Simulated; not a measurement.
# Exchange couplings of KFeF₃

KFeF₃ (space group Pm3̄m, No. 221), a = 4.120 Å. The couplings belong to the antiferromagnetic state, computed with PBEsol+U (a plane-wave cutoff of 420 eV and 4 × 8 × 8 k-points for the magnetic cell of 10 atoms), with U = 4.5 eV on Fe d; the moments are 3.43 μB on Fe, counted near the atoms alone. They come from small turns of the moments, whose directions were held while everything else could respond. Energies follow E = −Σ J(ij) e(i)·e(j) over all i ≠ j (each pair enters twice) with unit vectors e; J > 0 favours parallel moments.

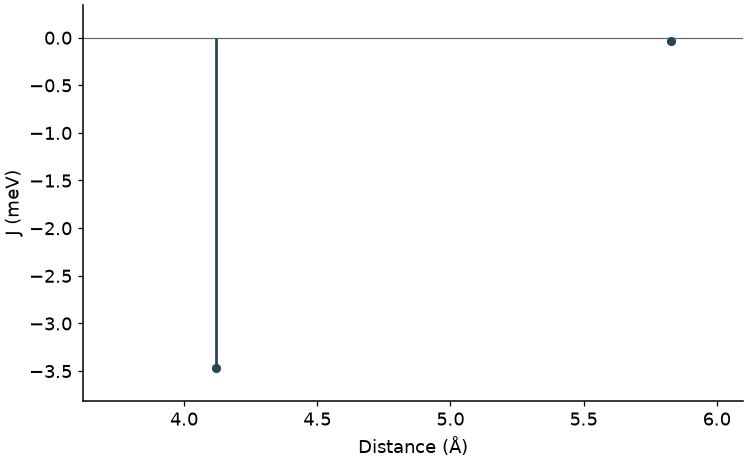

The strongest coupling, −3.46 meV, joins Fe–Fe pairs 4.12 Å apart (6 neighbours) and favours antiparallel moments. No pair farther apart than 4.12 Å has more than a tenth of the largest coupling. As a check, the couplings were set against total energies of other collinear orders: the costliest of the three lies 42.9 meV a magnetic atom above this state in self-consistent runs, and 41.5 meV by the couplings. In experiment too, the crystal is an antiferromagnet.

Wall times of the underlying runs (PBEsol+U, spin-polarised, KFeF3, cutoff 420 eV), all on 8 threads of Arm Neoverse V1, shared host:

| run | atoms | k-mesh | wall time |
| --- | --- | --- | --- |
| SCF | 5 | 8×8×8 | 70 s |
| SCF | 10 | 8×4×8 | 14 s |
| SCF | 10 | 8×8×4 | 12 s |
| SCF, exchange couplings and bands, from a saved state | 10 | 4×8×8 | 36 min |

Each time is that of one step. Some steps read the files of earlier runs, which need not all be listed here.
